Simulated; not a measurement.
# How λ of Lu changes with the meshes

Lu in the hexagonal space group P6₃/mmc; a = 3.505 Å and c = 5.463 Å. Computed with PBE. λ is the coupling constant of electrons and phonons, and the mesh of the coupling is the one on which the scattering of electrons was summed.

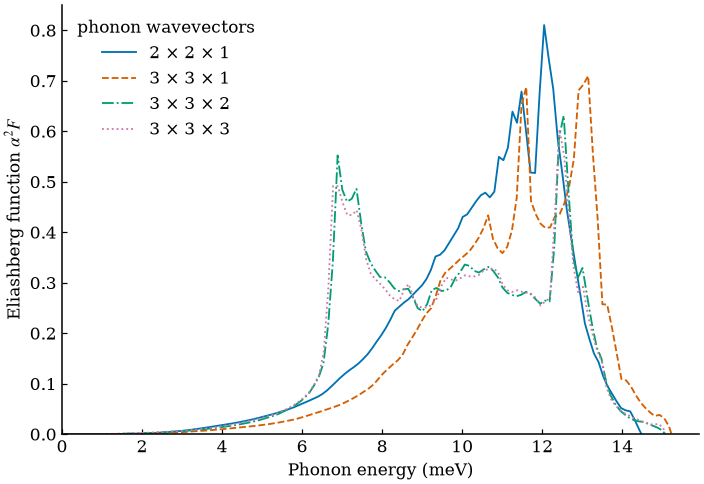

```
phonon wavevectors     k-points  mesh of the coupling      λ  mean resistivity at 300 K (μΩ cm)
         2 × 2 × 1    6 × 6 × 3             8 × 8 × 8  0.539                               42.2
         3 × 3 × 1    9 × 9 × 4           12 × 12 × 8  0.458                               39.6
         3 × 3 × 2    9 × 9 × 6           18 × 18 × 8  0.534                               48.6
         3 × 3 × 3  12 × 12 × 6          18 × 18 × 12  0.531                               47.7
```

From the coarsest to the finest set of meshes λ goes from 0.539 to 0.531; the last step changes it by 0.6 %. The meshes of electrons and phonons grow together, so the change belongs to both. Halving the mesh of the coupling within the last run changes λ by 4 %, so it is settled no better than that. How far the last value still is from that of endlessly fine meshes can't be read off these runs.

Measured cost of the runs behind these results (DFPT phonons and electron-phonon coupling, PBE, Lu, 2 atoms, cutoff 420 eV), all on 4 threads of Intel Xeon Platinum 8559C (Emerald Rapids), shared host:

| k-mesh | q-mesh | dense mesh | wall time |
| --- | --- | --- | --- |
| 6×6×3 | 2×2×1 | 8×8×8 | 30 s |
| 9×9×4 | 3×3×1 | 12×12×8 | 68 s |
| 9×9×6 | 3×3×2 | 18×18×8 | 4.5 min |
| 12×12×6 | 3×3×3 | 18×18×12 | 8.2 min |
